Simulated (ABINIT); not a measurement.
**Optical-spectrum calculation, with input and output: CeSb (part 1 of 2)**

The run: optical-spectrum calculation of CeSb (Fm-3m, 2 atoms in the cell). Method and program: Kohn-Sham DFT of a periodic cell, LDA, HGH LDA semicore, spin-polarised (ABINIT 10.8.3).

The structure derives from an entry of the Crystallography Open Database.

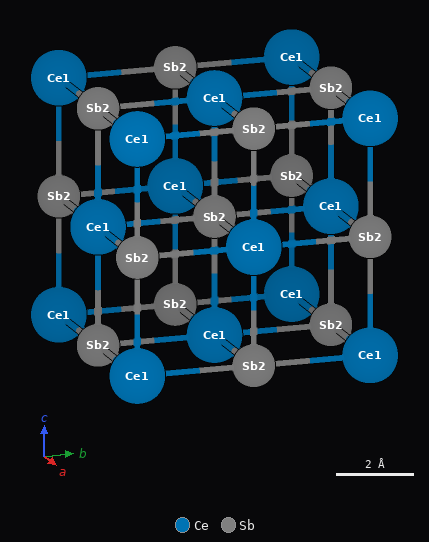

Fig. 1: The structure as given in the input (ball-and-stick view of the cell 4 times as large as that of the calculation, set on its symmetry axes, seen slightly off an axis; atoms are numbered from 1 in the order of the input). Near neighbours in the crystal (not all of them lie inside the picture): Ce has 6 Sb at 3.20 Å; Sb has 6 Ce at 3.20 Å.

## Input file
```
ndtset 3

pp_dirpath "./"
pseudos "Ce_sc.hgh, Sb.hgh"

acell 3*1.0 Angstrom
rprim
     0.0000000000     3.1995000000     3.1995000000
     3.1995000000     0.0000000000     3.1995000000
     3.1995000000     3.1995000000     0.0000000000
ntypat 2
znucl 58 51
natom 2
typat 1 2
xred
            0.0            0.0            0.0
            1/2            1/2            1/2

ecut 24.0

ngkpt 6 6 6
nshiftk 4
shiftk
     0.5000000000     0.5000000000     0.5000000000
     0.5000000000     0.0000000000     0.0000000000
     0.0000000000     0.5000000000     0.0000000000
     0.0000000000     0.0000000000     0.5000000000
istwfk *1

ixc 7

occopt 3
tsmear 0.00183747

nsppol 2
spinat
     0.0000000000     0.0000000000     1.0000000000
     0.0000000000     0.0000000000     0.0000000000

nstep 80

iomode 3
prteig 0
prtebands 0

nband1 16
tolvrs1 1.0e-12
prtden1 1
prtwf1 0
kptopt1 1

iscf2 -3
getden2 1
nband2 24
nbdbuf2 4
tolwfr2 1.0e-12
nstep2 120
prtden2 0
kptopt2 1

optdriver3 8
wfk_task3 "wfk_optics_fullbz"
getwfk3 2
nband3 20
kptopt3 1
prtevk3 1
inclvkb3 2
```

## File optic.abi
```
&FILES
 ddkfile_1 = 'runo_DS3_1_EVK.nc',
 ddkfile_2 = 'runo_DS3_2_EVK.nc',
 ddkfile_3 = 'runo_DS3_3_EVK.nc',
 wfkfile = 'runo_DS3_WFK.nc'
/
&PARAMETERS
 broadening = 0.007350,
 domega = 0.002,
 maxomega = 0.8,
 scissor = 0.000000,
 tolerance = 0.002
/
&COMPUTATIONS
 num_lin_comp = 1,
 lin_comp = 11,
 num_nonlin_comp = 0
/
```

Run on 1 thread of Arm Neoverse V1, 24 GiB of memory available, shared host.

Run as:
```bash
abinit run.abi > log 2>&1
optic optic.abi > optic.log 2>&1
```

## Output
```
.Version 10.8.3 of ABINIT
 DATASET    1 : space group Fm -3 m (#225); Bravais cF (face-center cubic)
================================================================================
 Values of the parameters that define the memory need for DATASET  1.
     intxc =       0    ionmov =       0      iscf =       7    lmnmax =       6
     lnmax =       6     mgfft =      40  mpssoang =       4    mqgrid =    3001
     natom =       2  nloc_mem =       1    nspden =       2   nspinor =       1
    nsppol =       2      nsym =      48    n1xccc =       0    ntypat =       2
    occopt =       3   xclevel =       1
       mpw =        2510          nfft =       64000          nkpt =          28
================================================================================
================================================================================

 DATASET    2 : space group Fm -3 m (#225); Bravais cF (face-center cubic)
================================================================================
 Values of the parameters that define the memory need for DATASET  2.
     intxc =       0    ionmov =       0      iscf =      -3    lmnmax =       6
     lnmax =       6     mgfft =      40  mpssoang =       4    mqgrid =    3001
     natom =       2  nloc_mem =       1    nspden =       2   nspinor =       1
    nsppol =       2      nsym =      48    n1xccc =       0    ntypat =       2
    occopt =       3   xclevel =       1
       mpw =        2510          nfft =       64000          nkpt =          28
================================================================================
================================================================================

 DATASET    3 : space group Fm -3 m (#225); Bravais cF (face-center cubic)
================================================================================
 Values of the parameters that define the memory need for DATASET  3.
     intxc =       0    ionmov =       0      iscf =       7    lmnmax =       6
     lnmax =       6     mgfft =      40  mpssoang =       4    mqgrid =    3001
     natom =       2  nloc_mem =       1    nspden =       2   nspinor =       1
    nsppol =       2      nsym =      48    n1xccc =       0    ntypat =       2
    occopt =       3   xclevel =       1
       mpw =        2510          nfft =       64000          nkpt =          28
================================================================================
================================================================================

--------------------------------------------------------------------------------
------------- Echo of variables that govern the present computation ------------
--------------------------------------------------------------------------------
 -outvars: echo values of preprocessed input variables --------
            acell      1.8897261259E+00  1.8897261259E+00  1.8897261259E+00 Bohr
              amu      1.40115000E+02  1.21753000E+02
             ecut      2.40000000E+01 Hartree
           getden1          0
           getden2          1
           getden3          0
           getwfk1          0
           getwfk2          0
           getwfk3          2
             iscf1          7
             iscf2         -3
             iscf3          7
              ixc           7
           jdtset        1    2    3
         kptrlatt        6   -6    6     -6    6    6     -6   -6    6
          kptrlen      7.25541449E+01
            natom           2
            nband1         16
            nband2         24
            nband3         20
           nbdbuf1          0
           nbdbuf2          4
           nbdbuf3          0
           ndtset           3
            ngfft          40      40      40
             nkpt          28
           nspden           2
           nsppol           2
            nstep1         80
            nstep2        120
            nstep3         80
             nsym          48
           ntypat           2
           occopt           3
        optdriver1          0
        optdriver2          0
        optdriver3          8
           prtden1          1
           prtden2          0
           prtden3          1
        prtebands           0
           prteig           0
           prtevk1          0
           prtevk2          0
           prtevk3          1
            prtwf1          0
            prtwf2          1
            prtwf3          1
            rprim      0.0000000000E+00  3.1995000000E+00  3.1995000000E+00
                       3.1995000000E+00  0.0000000000E+00  3.1995000000E+00
                       3.1995000000E+00  3.1995000000E+00  0.0000000000E+00
           shiftk      5.00000000E-01  5.00000000E-01  5.00000000E-01
          spgroup         225
           spinat      0.0000000000E+00  0.0000000000E+00  1.0000000000E+00
                       0.0000000000E+00  0.0000000000E+00  0.0000000000E+00
           tolvrs1     1.00000000E-12
           tolvrs2     0.00000000E+00
           tolvrs3     0.00000000E+00
           tolwfr1     0.00000000E+00
           tolwfr2     1.00000000E-12
           tolwfr3     0.00000000E+00
           tsmear      1.83747000E-03 Hartree
            typat      1  2
         wfk_task1          0
         wfk_task2          0
         wfk_task3          7
           xangst      0.0000000000E+00  0.0000000000E+00  0.0000000000E+00
                       3.1995000000E+00  3.1995000000E+00  3.1995000000E+00
            xcart      0.0000000000E+00  0.0000000000E+00  0.0000000000E+00
                       6.0461787398E+00  6.0461787398E+00  6.0461787398E+00
             xred      0.0000000000E+00  0.0000000000E+00  0.0000000000E+00
                       5.0000000000E-01  5.0000000000E-01  5.0000000000E-01
            znucl       58.00000   51.00000

================================================================================

 chkinp: Checking input parameters for consistency, jdtset=   1.

 chkinp: Checking input parameters for consistency, jdtset=   2.

 chkinp: Checking input parameters for consistency, jdtset=   3.

================================================================================
== DATASET  1 ==================================================================

--- !DatasetInfo
iteration_state: {dtset: 1, }
dimensions: {natom: 2, nkpt: 28, mband: 16, nsppol: 2, nspinor: 1, nspden: 2, mpw: 2510, }
cutoff_energies: {ecut:  24.0, pawecutdg:  -1.0, }
electrons: {nelect:   1.70000000E+01, charge:   0.00000000E+00, occopt:   3.00000000E+00, tsmear:   1.83747000E-03, }
meta: {optdriver: 0, ionmov: 0, optcell: 0, iscf: 7, paral_kgb: 0, }
...

 Exchange-correlation functional for the present dataset will be:
  LDA: Perdew-Wang 92 LSD fit to Ceperley-Alder data - ixc=7
  J.P.Perdew and Y.Wang, PRB 45, 13244 (1992)

 Real(R)+Recip(G) space primitive vectors, cartesian coordinates (Bohr,Bohr^-1):
 R(1)=  0.0000000  6.0461787  6.0461787  G(1)= -0.0826969  0.0826969  0.0826969
 R(2)=  6.0461787  0.0000000  6.0461787  G(2)=  0.0826969 -0.0826969  0.0826969
 R(3)=  6.0461787  6.0461787  0.0000000  G(3)=  0.0826969  0.0826969 -0.0826969
 Unit cell volume ucvol=  4.4205157E+02 bohr^3
 Angles (23,13,12)=  6.00000000E+01  6.00000000E+01  6.00000000E+01 degrees

 getcut: wavevector=  0.0000  0.0000  0.0000  ngfft=  40  40  40
         ecut(hartree)=     24.000   => boxcut(ratio)=   2.12126

--- Pseudopotential description ------------------------------------------------
- pspini: atom type   1  psp file is ./Ce_sc.hgh
  58.00000  12.00000     10605                znucl, zion, pspdat
    3    1    3    0      2001   0.00000      pspcod,pspxc,lmax,lloc,mmax,r2well

 pspatm : COMMENT -
  the projectors are not normalized,
  so that the KB energies are not consistent with
  definition in PRB44, 8503 (1991).
  However, this does not influence the results obtained hereafter.

- pspini: atom type   2  psp file is ./Sb.hgh
  51.00000   5.00000     10605                znucl, zion, pspdat
    3    1    2    0      2001   0.00000      pspcod,pspxc,lmax,lloc,mmax,r2well

 pspatm : COMMENT -
  the projectors are not normalized,
  so that the KB energies are not consistent with
  definition in PRB44, 8503 (1991).
  However, this does not influence the results obtained hereafter.

   1.59868987E+03                                ecore*ucvol(ha*bohr**3)
--------------------------------------------------------------------------------

================================================================================

--- !BeginCycle
iteration_state: {dtset: 1, }
solver: {iscf: 7, nstep: 80, nline: 4, wfoptalg: 0, }
tolerances: {tolvrs: 1.00E-12, }
...

     iter   Etot(hartree)      deltaE(h)  residm     vres2   difmagsph maxmagsph
 ETOT  1  -43.928853527226    -4.393E+01 4.348E-02 4.629E+03 3.254E-02 3.254E-02
 ETOT  2  -44.262037883828    -3.332E-01 3.015E-02 1.500E+02 4.400E-03 3.694E-02
 ETOT  3  -44.274770412085    -1.273E-02 1.307E-02 9.382E+00 1.842E-02 1.852E-02
 ETOT  4  -44.275516531849    -7.461E-04 2.371E-03 2.890E-01 7.618E-03 1.090E-02
 ETOT  5  -44.275550683222    -3.415E-05 1.245E-03 1.435E-02 5.221E-03 5.679E-03
 ETOT  6  -44.275555415086    -4.732E-06 1.471E-03 2.004E-03 3.778E-03 1.901E-03
 ETOT  7  -44.275556127231    -7.121E-07 5.923E-04 1.206E-04 1.802E-03 2.141E-04
 ETOT  8  -44.275556145107    -1.788E-08 4.619E-04 2.844E-05 1.586E-04 5.549E-05
 ETOT  9  -44.275556147752    -2.645E-09 2.421E-04 7.773E-06 4.867E-05 6.821E-06
 ETOT 10  -44.275556148464    -7.121E-10 1.181E-04 2.798E-08 6.555E-06 9.746E-07
 ETOT 11  -44.275556148472    -8.065E-12 1.148E-04 4.266E-09 7.141E-07 2.605E-07
 ETOT 12  -44.275556148474    -1.826E-12 1.223E-04 2.027E-10 1.697E-07 9.080E-08
 ETOT 13  -44.275556148472     1.343E-12 1.181E-04 1.415E-12 6.689E-08 2.391E-08
 ETOT 14  -44.275556148473    -7.461E-13 1.156E-04 9.085E-13 2.215E-08 0.000E+00

 At SCF step   14       vres2   =  9.08E-13 < tolvrs=  1.00E-12 =>converged.

 Cartesian components of stress tensor (hartree/bohr^3)
  sigma(1 1)=  3.49493537E-04  sigma(3 2)=  0.00000000E+00
  sigma(2 2)=  3.49493537E-04  sigma(3 1)=  0.00000000E+00
  sigma(3 3)=  3.49493537E-04  sigma(2 1)=  0.00000000E+00

--- !ResultsGS
iteration_state: {dtset: 1, }
comment   : Summary of ground state results
lattice_vectors:
- [  0.0000000,   6.0461787,   6.0461787, ]
- [  6.0461787,   0.0000000,   6.0461787, ]
- [  6.0461787,   6.0461787,   0.0000000, ]
lattice_lengths: [   8.55059,    8.55059,    8.55059, ]
lattice_angles: [ 60.000,  60.000,  60.000, ] # degrees, (23, 13, 12)
lattice_volume:   4.4205157E+02
convergence: {deltae: -7.461E-13, res2:  9.085E-13, residm:  1.156E-04, diffor: null, }
etotal    :  -4.42755561E+01
entropy   :   0.00000000E+00
fermie    :   1.40206213E-01
cartesian_stress_tensor: # hartree/bohr^3
- [  3.49493537E-04,   0.00000000E+00,   0.00000000E+00, ]
- [  0.00000000E+00,   3.49493537E-04,   0.00000000E+00, ]
- [  0.00000000E+00,   0.00000000E+00,   3.49493537E-04, ]
pressure_GPa:  -1.0282E+01
xred      :
- [  0.0000E+00,   0.0000E+00,   0.0000E+00, Ce]
- [  5.0000E-01,   5.0000E-01,   5.0000E-01, Sb]
cartesian_forces: # hartree/bohr
- [ -0.00000000E+00,  -0.00000000E+00,  -0.00000000E+00, ]
- [ -0.00000000E+00,  -0.00000000E+00,  -0.00000000E+00, ]
force_length_stats: {min:   0.00000000E+00, max:   0.00000000E+00, mean:   0.00000000E+00, }
...

 Integrated electronic and magnetization densities in atomic spheres:
 ------------------------------------------------------------------------------------------------------------
 Radius=ratsph(iatom), smearing ratsm=  0.0000. Diff(up-dn)=approximate z local magnetic moment.
    Atom    Radius    up_density   dn_density  Total(up+dn)  Diff(up-dn)
    1 Ce   2.00000     3.400657     3.400657      6.801314     0.000000
    2 Sb   2.00000     0.790059     0.790059      1.580117    -0.000000
```

Run time: the ABINIT run behind this (2 atoms in its input) took 6.2 min (wall time) on one thread of Arm Neoverse V1. The machine was shared with other jobs, which can slow a run.
